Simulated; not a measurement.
# Neighbours in SnSe₂, shell by shell

SnSe₂ in the trigonal space group P3̄m1; a = 3.840 Å and c = 6.009 Å. This is the relaxed structure, by PBE with D3(BJ) dispersion.

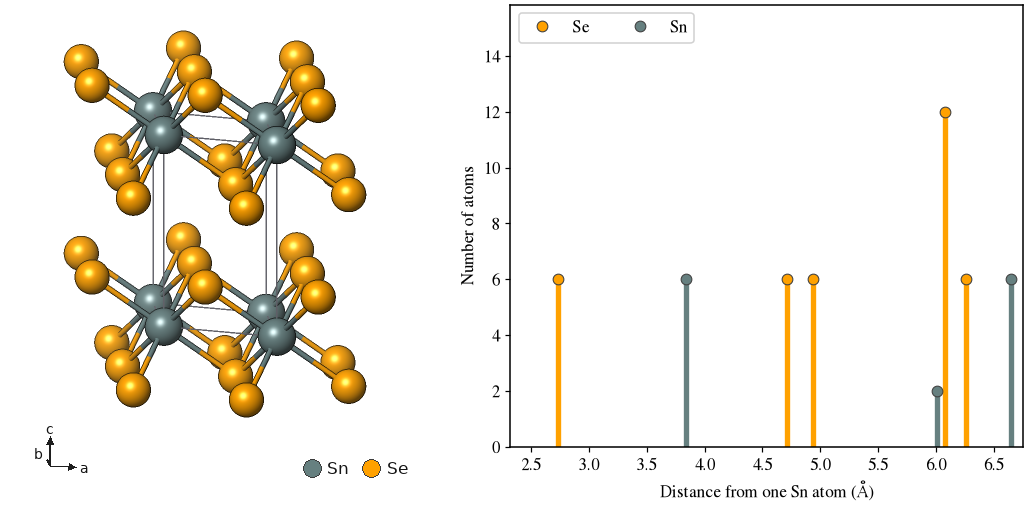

Counting outward from one Sn, the atoms come in shells: 6 Se at 2.73 Å, 6 Sn at 3.84 Å, 6 Se at 4.71 Å and 6 Se at 4.94 Å. A pair distribution function has its peaks at these distances, each broadened by the atoms' motion. The nearest other Sn atoms lie 3.84 Å away, 1.41 times as far as the first shell.

| distance (Å) | element | atoms |
| --- | --- | --- |
| 2.730 | Se | 6 |
| 3.840 | Sn | 6 |
| 4.711 | Se | 6 |
| 4.941 | Se | 6 |
| 6.009 | Sn | 2 |
| 6.078 | Se | 12 |
| 6.257 | Se | 6 |
| 6.650 | Sn | 6 |

Cost of the run (cell relaxation, PBE+D3(BJ), SnSe2, 3 atoms, k-mesh 12×12×6, cutoff 420 eV): 30 s of wall time on 4 threads of Intel Xeon at 2.50GHz (Skylake/Cascade Lake), shared host.
